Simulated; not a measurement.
# Atoms in Zn₃N₂

Zn₃N₂ (space group P6₃/mmc, No. 194), with a = 3.356 Å and c = 11.816 Å. This is the relaxed structure, by PBEsol.

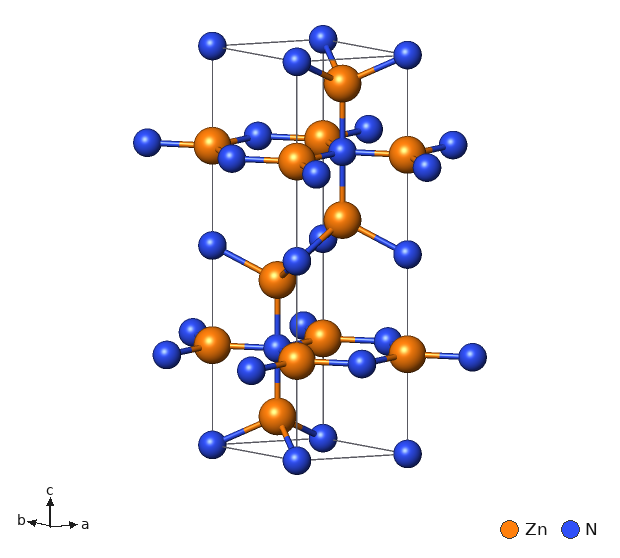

Thin lines mark the conventional cell. Atoms beyond the cell are drawn where they complete the neighbours of those inside.

Of the 6 Zn atoms in the cell, 4 have four N neighbours, one at 2.02 Å and three at 2.15 Å, at the corners of a distorted tetrahedron. The other 2 have three N neighbours, 1.94 Å away, in a flat triangle. Taken together, the bonds run through the whole crystal in three dimensions.

The conventional cell holds 2 formula units in 115.2 Å³, which makes a density of 6.46 g/cm³. The run says nothing on whether this crystal structure is the stable one.

Measured cost: 7.5 min on 4 threads of Arm Neoverse N1, shared host (cell relaxation, PBEsol, Zn3N2, 20 atoms, k-mesh 4×11×7, cutoff 420 eV).
